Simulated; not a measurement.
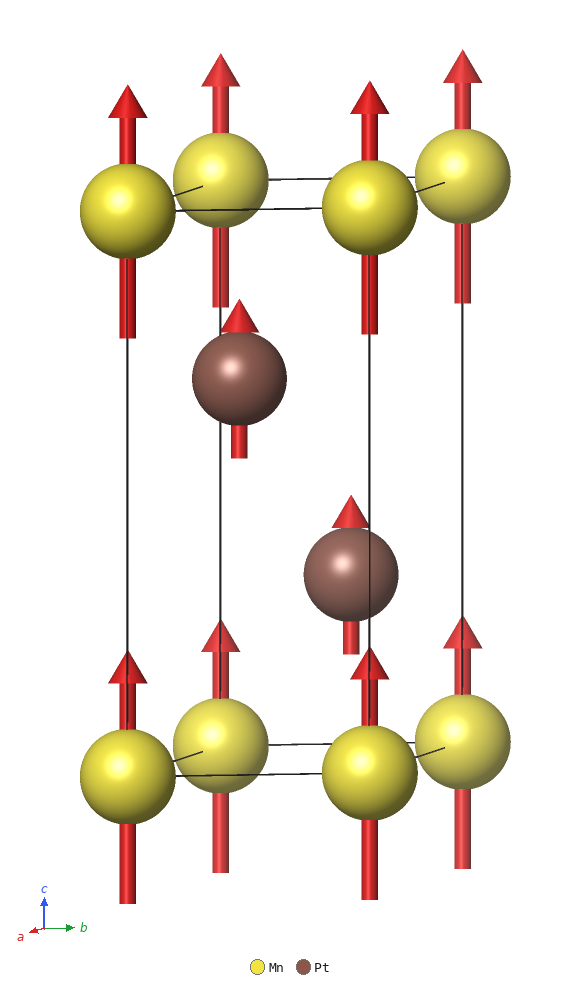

View slightly off an axis, drawn as a spheres-only model. The frame is the cell (the run's own, in a reduced setting); atoms at its boundary are shown with their periodic copies. Arrows are the site magnetic moments above 0.25 μB; longer means larger, and red and blue are up and down (without spin-orbit coupling the axis itself is arbitrary).

This is the state reached for MnPt2. Setup: unnamed code, DFT PBE, scalar-relativistic, plane waves, PAW; a 420 eV plane-wave basis, k-points about 0.14 Å⁻¹ apart, Gaussian smearing of 0.15 eV, collinear spins.

What do the arrows say about the order?

Ferromagnetic (within this cell). Site moments: 1 Mn +3.6 μB and 2 Pt +0.3 μB. The net spin moment of the whole cell is 4.4 μB.

The structure was taken from a structure listed in the Materials Project. The cell was then strained or its atoms displaced on purpose. It was run through an electronic-structure code as a DFT input.

Time and hardware: the PBE single point behind this (3 atoms in its input) took 2 min on one thread of Intel Xeon 6975P-C (Granite Rapids), with a peak memory of 1.9 GiB. The host was shared, and the program was a development build.
